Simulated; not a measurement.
# ScAl₃: electron bands

ScAl₃ (space group Pm3̄m, No. 221); a = 4.088 Å. These bands were calculated with the PBEsol functional (a plane-wave cutoff of 420 eV and 10 × 10 × 10 k-points). Zero is the Fermi level.

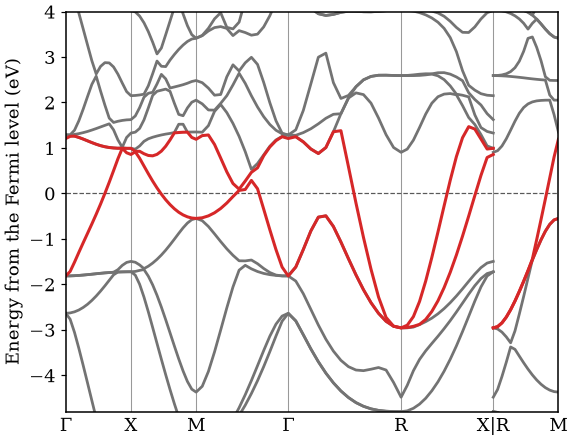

There is no gap: two bands pass through the Fermi level on the path. The lowest of them runs from −2.96 eV at R to 0.99 eV between X and Γ (about 13 % of the way from X). Another, higher up, runs from −2.96 eV at R to 1.47 eV between X and R (about 27 % of the way from X).

The run (SCF, bands and DOS, PBEsol, ScAl3, 4 atoms, k-mesh 10×10×10, cutoff 420 eV, dense mesh 14×14×14) took 5.9 s on 2 threads of Arm Neoverse V2, shared host.
